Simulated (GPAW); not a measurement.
## Quasiparticle gap of MgO (P6_3mc) in GPAW

How does a plane-wave GW calculation on MgO (P6_3mc) run from the first input to the gap?

Calculated with GPAW 26.7.0; LDA and many-body steps on it, plane waves.

**1. The structure**

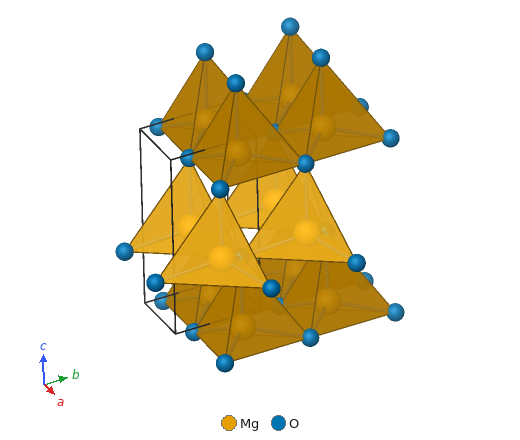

The starting structure, seen slightly off an axis (magnesium orange, oxygen blue). 2×2×1 cells are drawn. Some periodic images of atoms are drawn too.

As a file:

```cif
data_structure
_symmetry_space_group_name_H-M 'P 1'
_symmetry_Int_Tables_number 1
_cell_length_a 3.3078
_cell_length_b 3.3078
_cell_length_c 4.9829
_cell_angle_alpha 90.000
_cell_angle_beta 90.000
_cell_angle_gamma 120.000
_cell_volume 47.22
loop_
_atom_site_label
_atom_site_type_symbol
_atom_site_fract_x
_atom_site_fract_y
_atom_site_fract_z
_atom_site_occupancy
Mg1 Mg 0.33333 0.66667 0.00216 1
Mg2 Mg 0.66667 0.33333 0.50216 1
O3 O 0.33333 0.66667 0.40244 1
O4 O 0.66667 0.33333 0.90244 1
```

The cell and positions are those that the Materials Project relaxed with its own functionals (PBE, PBE+U or r2SCAN), kept fixed. This is not the form that MgO usually takes at ambient conditions.

**2. Ground state**

This step: GPAW 26.7.0; DFT, LDA, plane waves, PAW.

The ground-state density comes first.

The input, run.py:

```python
import json
import numpy as np
from gpaw.mpi import world
from ase import Atoms
from gpaw import GPAW, PW, FermiDirac

atoms = Atoms(['Mg', 'Mg', 'O', 'O'],
    cell=[[3.3077869865, 0.0000000000, 0.0000000000],
      [-1.6538934933, 2.8646275606, 0.0000000000],
      [0.0000000000, 0.0000000000, 4.9828816700]],
    scaled_positions=[[0.3333333333, 0.6666666667, 0.0021597400],
      [0.6666666667, 0.3333333333, 0.5021597400],
      [0.3333333333, 0.6666666667, 0.4024402600],
      [0.6666666667, 0.3333333333, 0.9024402600]],
    pbc=(True, True, True))
calc = GPAW(mode=PW(600),
    xc='LDA',
    kpts={'size': (9, 9, 6), 'gamma': True},
    occupations=FermiDirac(0.001),
    nbands=-8,
    convergence={'density': 1e-6, 'bands': -3},
    maxiter=100,
    txt='gs.txt')
atoms.calc = calc
res = {'energy': atoms.get_potential_energy()}
kpts = calc.get_ibz_k_points()
res['kpts'] = kpts
res['eigenvalues'] = [calc.get_eigenvalues(kpt=k) for k in range(len(kpts))]
res['n_electrons'] = calc.get_number_of_electrons()
calc.write('gs.gpw')

if world.rank == 0:
    with open('result.json', 'w') as f:
        json.dump(res, f, default=lambda x: x.tolist())
```

On the command line:

```bash
$ mpirun -n 4 gpaw python run.py
```

Numbers of over 12 decimals in the logs are rounded to 6 here.

Output:

```text
__  _  _
 | _ |_)|_||  |
 |__||  | ||/\| - 26.7.0

Input parameters:
  mode=PW(ecut=600.0),
  convergence={'density': 1e-06, 'bands': -3},
  kpts=MonkhorstPack(size=(9, 9, 6), gamma=True),
  maxiter=100,
  nbands=-8,
  occupations=Occupations(name='fermi-dirac', width=0.001, fixmagmom=False),
  xc=XC(name='LDA')
  [... matrices ...]
Diagonalizing LCAO Hamiltonian
Converting LCAO to pw mode

           O

           Mg
        O

        Mg

Atoms  # Å, Bohr magnetons
|   | symbol |         x |        y |        z |    initial magnetic moments |
| 0 |     Mg | -0.000000 | 1.909752 | 0.010762 | ( 0.0000,  0.0000,  0.0000) |
| 1 |     Mg |  1.653893 | 0.954876 | 2.502203 | ( 0.0000,  0.0000,  0.0000) |
| 2 |      O | -0.000000 | 1.909752 | 2.005312 | ( 0.0000,  0.0000,  0.0000) |
| 3 |      O |  1.653893 | 0.954876 | 4.496753 | ( 0.0000,  0.0000,  0.0000) |

Unit cell  # Å
| periodic |         x |        y |        z |  lengths |     angles |
|      yes |  3.307787 | 0.000000 | 0.000000 | 3.307787 |  90.000000 |
|      yes | -1.653893 | 2.864628 | 0.000000 | 3.307787 |  90.000000 |
|      yes |  0.000000 | 0.000000 | 4.982882 | 4.982882 | 120.000000 |

Number of symmetries: 6
Symmetry operations  # r_c * U_cc + t_c -> r_c
|   | kind |            matrix            |
| 0 |  σ   |  1, 1, 0,  0,-1, 0,  0, 0, 1 |
| 1 |  E   |  1, 0, 0,  0, 1, 0,  0, 0, 1 |
| 2 |  C3  |  0, 1, 0, -1,-1, 0,  0, 0, 1 |
| 3 |  σ   |  0,-1, 0, -1, 0, 0,  0, 0, 1 |
| 4 |  σ   | -1, 0, 0,  1, 1, 0,  0, 0, 1 |
| 5 |  C3  | -1,-1, 0,  1, 0, 0,  0, 0, 1 |

BZ-sampling:
  Number of BZ points: 486
  Number of IBZ points: 62

  Monkhorst-Pack size: [9, 9, 6]
  Monkhorst-Pack shift: [0.0, 0.0, 0.083333]

K-points  # in reciprocal-cell coordinates
|     |                                coordinates |     weight |
|   0 | (  0.00000000,   0.00000000,   0.00000000) | 0.00205761 |
|   1 | (  0.00000000,   0.00000000,   0.16666667) | 0.00411523 |
|   2 | (  0.00000000,   0.00000000,   0.33333333) | 0.00411523 |
|   3 | (  0.00000000,   0.00000000,   0.50000000) | 0.00205761 |
|   4 | (  0.11111111,   0.00000000,  -0.33333333) | 0.01234568 |
|   5 | (  0.11111111,   0.00000000,  -0.16666667) | 0.01234568 |
|   6 | (  0.11111111,   0.00000000,   0.00000000) | 0.01234568 |
|   7 | (  0.11111111,   0.00000000,   0.16666667) | 0.01234568 |
|   8 | (  0.11111111,   0.00000000,   0.33333333) | 0.01234568 |
|   9 | (  0.11111111,   0.00000000,   0.50000000) | 0.01234568 |
| ... |                                            |            |
|  61 | (  0.44444444,   0.44444444,   0.50000000) | 0.01234568 |

Plane wave coefficients: 1604
Cutoff: 600.0 eV

Spin-components: 1 (collinear spins)
Bands:           24
Projectors:      20
Spin-degeneracy: 2
Datatype:        complex128

  Storage: CPU
  Wave functions: 37_307_136 bytes (9_326_784 per core)
  Projectors: 35_752_672 bytes (8_938_168 per core)
  [... matrices ...]
Parallelization:
  kpt:    4
  domain: 1
  band:   1

Density:
  Valence electrons: 32.0
  Components: 1
  Grid points: [20 20 30]
  Charge: 0.0  # |e|

Potential:
  Grid points: [20 20 30]

species:
  Mg:
    name:    Magnesium
    Z:       12.0
    valence: 10
    core:    2
    charge:  0.0  # [|e|]
    compensation charges:
      type: gauss
      rc: 0.33  # [Å]
      lmax: 2
    cutoffs:
      filter: 1.86  # [Å]
      core: 0.54  # [Å]
    projectors
    | kind |    occ | energy [eV] | rcut [Å] |
    |   2s |  2.000 |     -79.291 |    1.090 |
    |   3s |  2.000 |      -4.782 |    1.090 |
    |   2p |  6.000 |     -46.725 |    1.085 |
    |   3p |  0.000 |      -1.374 |    1.085 |
    |    d |        |       0.000 |    1.037 |

    Using partial waves for Mg as LCAO basis

  O:
    name:    Oxygen
    Z:       8.0
    valence: 6
    core:    2
    charge:  0.0  # [|e|]
    compensation charges:
      type: gauss
      rc: 0.21  # [Å]
      lmax: 2
    cutoffs:
      filter: 1.17  # [Å]
      core: 0.83  # [Å]
    projectors
    | kind |    occ | energy [eV] | rcut [Å] |
    |   2s |  2.000 |     -23.752 |    0.688 |
    |   2p |  4.000 |      -9.195 |    0.598 |
    |    s |        |       3.459 |    0.688 |
    |    p |        |      18.016 |    0.598 |
    |    d |        |       0.000 |    0.619 |

    Using partial waves for O as LCAO basis

Reference energy: -14910.276170  # eV

eigensolver:
  PPCG
  Converge bands: -3
  niter=2

density mixing:
  MSR1-Mixer
  Pratt-step length: 0.05
  Maximum mixing coefficient: 0.75
  Old densities: 10
  SVD Regularization: 0.005
  Good broyden scale: 1.0
  Trust region scale: 1.0
  Backstep threshold: 4.0
  History deletion threshold: 6.0
  Fourier metric: weight=20.0, sigma=0.015

occupation numbers:
  Fermi-Dirac:
    width: 0.0010  # eV

poisson solver:
  ecut: 4800.0  # eV

xc functional:
  name: None

Initialization done in: 1.487 s

convergence criteria:
- Maximum integral of absolute [dens]ity change: 1e-06 electrons / valence electron
- Maximum [total energy] change in last 3 cyles: 0.0005 eV / valence electron
- Maximum integral of absolute [eigenst]ate change: 4e-08 eV^2 / valence electron
maximum number of iterations: 100

SCF iterations
|iter     |     time |      energy | eigst |  dens |
|iter:   1|  |  -30.156001 | +0.78 |       |
|iter:   2|  |  -29.155560 | -0.98 | -0.92 |
|iter:   3|  |  -26.490351 | -0.61 | -0.98 |
|iter:   4|  |  -26.453704 | -2.97 | -1.51 |
|iter:   5|  |  -26.442064 | -3.06 | -1.78 |
|iter:   6|  |  -26.442081c| -5.40 | -2.97 |
|iter:   7|  |  -26.442091c| -6.05 | -3.31 |
|iter:   8|  |  -26.442091c| -7.46c| -4.70 |
|iter:   9|  |  -26.442091c| -8.33c| -5.48 |
|iter:  10|  |  -26.442091c| -8.95c| -5.93 |
|iter:  11|  |  -26.442091c| -9.43c| -7.08c|

Converged in 11 steps
SCF loop duration: 8.644 s (0.786 s/step)
Energy contributions relative to reference atoms: (reference = -14910.276170)
  [... matrices ...]
Energy contributions:
  Kinetic:          19.899037
  Coulomb:         -17.616073
  Zero:              0.083601
  External:          0.000000
  Xc:              -28.808656
  Entropy:          -0.000000
  Spinorbit:         0.000000
  ----------------------------
  Free energy:     -26.442091
  Extrapolated:    -26.442091

dipole moment: (0.000000, 0.000001, -4.363296)  # |e|*Ang

Fermi level: 2.167
Eigenvalues  # (at kpt = [0.000, 0.000, 0.000])
| band index |      eig [eV] | occ [0-2] |
|          0 |       -68.999 |     2.000 |
|        ... |               |           |
|          8 |       -13.845 |     2.000 |
|          9 |       -12.980 |     2.000 |
|         10 |        -1.212 |     2.000 |
|         11 |         1.324 |     2.000 |
|         12 |         1.324 |     2.000 |
|         13 |         1.672 |     2.000 |
|         14 |         1.672 |     2.000 |
|         15 |         2.127 |     2.000 |
|         16 |         5.493 |     0.000 |
|         17 |        10.456 |     0.000 |
|         18 |        12.302 |     0.000 |
|         19 |        15.964 |     0.000 |
|         20 |        15.964 |     0.000 |
|         21 |        17.971 |     0.000 |
|         22 |        18.303 |     0.000 |
|         23 |        18.303 |     0.000 |

Gap: 3.366 eV
Transition (v -> c):
  (s=0, k=0, n=15, [0.00, 0.00, 0.00]) -> (s=0, k=0, n=16, [0.00, 0.00, 0.00])
No difference between direct/indirect transitions
# Writing to gs.gpw (mode='')
  [... matrices ...]
```

The job ended after 12 s (4 MPI ranks of Arm Neoverse V1, shared host; peak memory 0.8 GiB).

Numbers from this step:

| Quantity | Value |
| --- | --- |
| total energy | -26.44 eV |
| gap | 3.366 eV |
| k of the valence top | 0, 0, 0 |
| k of the conduction bottom | 0, 0, 0 |
| least direct gap | 3.366 eV |

The gap is direct, at Γ.

**3. Bands along the symmetry lines**

Levels along a band path, at the cheap level, show where the edges lie and whether the meshes to come will hold them.

The input, run.py:

```python
import json
import numpy as np
from gpaw.mpi import world
from gpaw import GPAW

path = [[0.000000, 0.000000, 0.000000],
    [0.062500, 0.000000, 0.000000],
    [0.125000, 0.000000, 0.000000],
    [0.187500, 0.000000, 0.000000],
    [0.250000, 0.000000, 0.000000],
    [0.312500, 0.000000, 0.000000],
    [0.375000, 0.000000, 0.000000],
    [0.437500, 0.000000, 0.000000],
    [0.500000, 0.000000, 0.000000],
    [0.479167, 0.041667, 0.000000],
    [0.458333, 0.083333, 0.000000],
    [0.437500, 0.125000, 0.000000],
    [0.416667, 0.166667, 0.000000],
    [0.395833, 0.208333, 0.000000],
    [0.375000, 0.250000, 0.000000],
    [0.354167, 0.291667, 0.000000],
    [0.333333, 0.333333, 0.000000],
    [0.291667, 0.291667, 0.000000],
    [0.250000, 0.250000, 0.000000],
    [0.208333, 0.208333, 0.000000],
    [0.166667, 0.166667, 0.000000],
    [0.125000, 0.125000, 0.000000],
    [0.083333, 0.083333, 0.000000],
    [0.041667, 0.041667, 0.000000],
    [0.000000, 0.000000, 0.000000],
    [0.000000, 0.000000, 0.062500],
    [0.000000, 0.000000, 0.125000],
    [0.000000, 0.000000, 0.187500],
    [0.000000, 0.000000, 0.250000],
    [0.000000, 0.000000, 0.312500],
    [0.000000, 0.000000, 0.375000],
    [0.000000, 0.000000, 0.437500],
    [0.000000, 0.000000, 0.500000],
    [0.062500, 0.000000, 0.500000],
    [0.125000, 0.000000, 0.500000],
    [0.187500, 0.000000, 0.500000],
    [0.250000, 0.000000, 0.500000],
    [0.312500, 0.000000, 0.500000],
    [0.375000, 0.000000, 0.500000],
    [0.437500, 0.000000, 0.500000],
    [0.500000, 0.000000, 0.500000],
    [0.479167, 0.041667, 0.500000],
    [0.458333, 0.083333, 0.500000],
    [0.437500, 0.125000, 0.500000],
    [0.416667, 0.166667, 0.500000],
    [0.395833, 0.208333, 0.500000],
    [0.375000, 0.250000, 0.500000],
    [0.354167, 0.291667, 0.500000],
    [0.333333, 0.333333, 0.500000],
    [0.291667, 0.291667, 0.500000],
    [0.250000, 0.250000, 0.500000],
    [0.208333, 0.208333, 0.500000],
    [0.166667, 0.166667, 0.500000],
    [0.125000, 0.125000, 0.500000],
    [0.083333, 0.083333, 0.500000],
    [0.041667, 0.041667, 0.500000],
    [0.000000, 0.000000, 0.500000],
    [0.500000, 0.000000, 0.500000],
    [0.500000, 0.000000, 0.437500],
    [0.500000, 0.000000, 0.375000],
    [0.500000, 0.000000, 0.312500],
    [0.500000, 0.000000, 0.250000],
    [0.500000, 0.000000, 0.187500],
    [0.500000, 0.000000, 0.125000],
    [0.500000, 0.000000, 0.062500],
    [0.500000, -0.000000, 0.000000],
    [0.333333, 0.333333, 0.500000],
    [0.333333, 0.333333, 0.437500],
    [0.333333, 0.333333, 0.375000],
    [0.333333, 0.333333, 0.312500],
    [0.333333, 0.333333, 0.250000],
    [0.333333, 0.333333, 0.187500],
    [0.333333, 0.333333, 0.125000],
    [0.333333, 0.333333, 0.062500],
    [0.333333, 0.333333, 0.000000]]
calc = GPAW('gs.gpw').fixed_density(kpts=path,
    symmetry='off',
    nbands=26,
    convergence={'bands': 22},
    txt='bands.txt')
res = {}
kpts = calc.get_ibz_k_points()
res['kpts'] = kpts
res['eigenvalues'] = [calc.get_eigenvalues(kpt=k) for k in range(len(kpts))]
res['n_electrons'] = calc.get_number_of_electrons()

if world.rank == 0:
    with open('result.json', 'w') as f:
        json.dump(res, f, default=lambda x: x.tolist())
```

On the command line:

```bash
$ mpirun -n 4 gpaw python run.py
```

Output:

```text
Diagonalizing LCAO Hamiltonian
Converting LCAO to pw mode
convergence criteria:
- Maximum integral of absolute [eigenst]ate change: 4e-08 eV^2 / valence electron
maximum number of iterations: 100

SCF iterations
|iter     |     time |      energy | eigst |  dens |
|iter:   1|  |             | +1.00 |       |
|iter:   2|  |             | -0.65 |       |
|iter:   3|  |             | -1.42 |       |
|iter:   4|  |             | -3.24 |       |
|iter:   5|  |             | -4.35 |       |
|iter:   6|  |             | -5.90 |       |
|iter:   7|  |             | -6.85 |       |
|iter:   8|  |             | -8.04c|       |
SCF steps: 8
  __  _  _
 | _ |_)|_||  |
 |__||  | ||/\| - 26.7.0

Input parameters:
  mode=PW(ecut=600.0),
  convergence={'bands': 22},
  gpts=array([20, 20, 30]),
  kpts=KPoints(kpts=array([[ 0.      ,  0.      ,  0.      ],
         [ 0.0625  ,  0.      ,  0.      ],
         [ 0.125   ,  0.      ,  0.      ],
         [ 0.1875  ,  0.      ,  0.      ],
[...]
[ 0.479167,  0.041667,  0.      ],
         [ 0.458333,  0.083333,  0.      ],
[...]
[ 0.416667,  0.166667,  0.      ],
[...]
[ 0.5     ,  0.      ,  0.0625  ],
         [ 0.5     , -0.      ,  0.      ],
[...]
[ 0.333333,  0.333333,  0.125   ],
         [ 0.333333,  0.333333,  0.0625  ],
         [ 0.333333,  0.333333,  0.      ]])),
  maxiter=100,
  nbands=26,
  occupations=Occupations(name='fermi-dirac', width=0.001, fixmagmom=False),
  parallel={},
  symmetry=Symmetry(point_group=False, time_reversal=False),
  xc=XC(name='LDA')
```

Elapsed: 12 s, on 4 MPI ranks; peak memory 0.85 GiB; 47 s of CPU time.

Numbers from this step:

| Property | Result |
| --- | --- |
| gap | 3.366 eV |
| k of the valence top | 0, 0, 0 |
| k of the conduction bottom | 0, 0, 0 |
| least direct gap | 3.366 eV |

The gap is 3.366 eV, as in the run before at this level.

Electronic bands along the path, in eV, zero at the top of the highest filled band:

```tsv
point	band 13	band 14	band 15	band 16	band 17	band 18	band 19	band 20
Γ	-0.80	-0.45	-0.45	0.00	3.37	8.33	10.17	13.84
M	-1.80	-1.34	-0.86	-0.53	7.59	7.90	9.06	10.55
K	-2.00	-1.32	-1.24	-1.24	8.11	8.16	9.96	9.96
Γ	-0.80	-0.45	-0.45	0.00	3.37	8.33	10.17	13.84
A	-0.63	-0.63	-0.63	-0.63	5.87	5.87	12.99	12.99
L	-0.96	-0.96	-0.74	-0.74	7.19	7.19	10.62	10.62
H	-2.16	-2.16	-0.40	-0.40	8.29	8.29	9.73	9.73
A	-0.63	-0.63	-0.63	-0.63	5.87	5.87	12.99	12.99
jump to L	-0.96	-0.96	-0.74	-0.74	7.19	7.19	10.62	10.62
M	-1.80	-1.34	-0.86	-0.53	7.59	7.90	9.06	10.55
jump to H	-2.16	-2.16	-0.40	-0.40	8.29	8.29	9.73	9.73
K	-2.00	-1.32	-1.24	-1.24	8.11	8.16	9.96	9.96
```

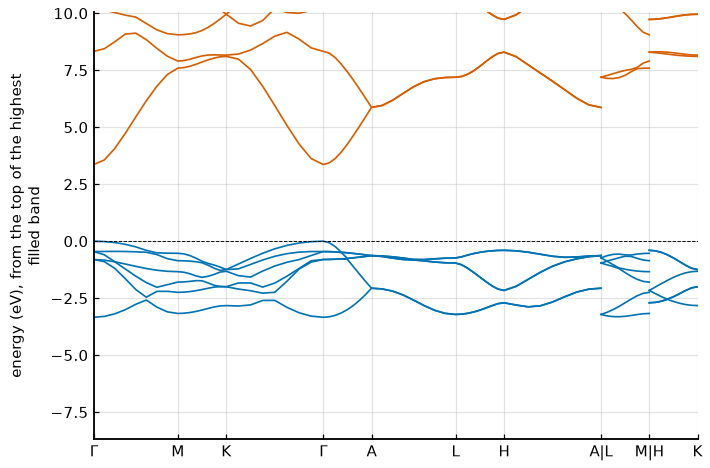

Electronic bands along the path; lines of filled and empty bands in two colours.

**4. Empty states on the mesh, 3×3×4 mesh, 66 bands**

The sums over transitions need many empty states on a uniform mesh; this step solves for them.

The input, run.py:

```python
import json
import numpy as np
from gpaw.mpi import world
from gpaw import GPAW

calc = GPAW('gs.gpw').fixed_density(kpts={'size': (3, 3, 4), 'gamma': True},
    nbands=77,
    convergence={'bands': 66},
    txt='nscf.txt')
calc.write('full.gpw', mode='all')
res = {}
kpts = calc.get_ibz_k_points()
res['kpts'] = kpts
res['eigenvalues'] = [calc.get_eigenvalues(kpt=k) for k in range(len(kpts))]
res['n_electrons'] = calc.get_number_of_electrons()

if world.rank == 0:
    with open('result.json', 'w') as f:
        json.dump(res, f, default=lambda x: x.tolist())
```

On the command line:

```bash
$ mpirun -n 4 gpaw python run.py
```

Output:

```text
Diagonalizing LCAO Hamiltonian
Converting LCAO to pw mode
convergence criteria:
- Maximum integral of absolute [eigenst]ate change: 4e-08 eV^2 / valence electron
maximum number of iterations: 100

SCF iterations
|iter     |     time |      energy | eigst |  dens |
|iter:   1|  |             | +3.79 |       |
|iter:   2|  |             | +2.52 |       |
|iter:   3|  |             | +1.25 |       |
[...]
|iter:  13|  |             | -6.57 |       |
|iter:  14|  |             | -7.23 |       |
|iter:  15|  |             | -7.64c|       |
SCF steps: 15
  __  _  _
 | _ |_)|_||  |
 |__||  | ||/\| - 26.7.0

Input parameters:
  mode=PW(ecut=600.0),
  convergence={'bands': 66},
  gpts=array([20, 20, 30]),
  kpts=MonkhorstPack(size=(3, 3, 4), gamma=True),
  maxiter=100,
  nbands=77,
  occupations=Occupations(name='fermi-dirac', width=0.001, fixmagmom=False),
  parallel={},
  xc=XC(name='LDA')
# Writing to full.gpw (mode='all')
  [... matrices ...]

timing:  # [seconds]
  Total: 0.045  # ━━━━━━━━━━━━━━━━━━━━━━━━━━━━━━━━━━━━━━━━━━━━━━━━━━━━━━━━━━━
```

Elapsed: 12 s, on 4 MPI ranks; peak memory 0.75 GiB.

This step gave:

```
gap                                                           : 3.366 eV
k of the valence top                                          : 0, 0, 0
k of the conduction bottom                                    : 0, 0, 0
least direct gap                                              : 3.366 eV
k points computed                                             : 10
lowest point of the top converged band, above the valence top : 52.7613 eV
```

On this mesh the gap is 3.366 eV.

[end of part 1 of 2]

[Paths, hosts, dates, memory and timing lines, banners, echoed tables and standing remarks are left out of the program output.]

[Logs are printed without paths, hosts, clocks, repeated set-up lines and the standing remarks that a program may print on its own settings, such as how far it seeks lower states.]

[Runs of the session that timed out or met a known fault of the program may be left out.]

[Hosts, paths, dates, database ids (printed as entryN), source tags and the programs' standing remarks are cut or masked in the printed files.]
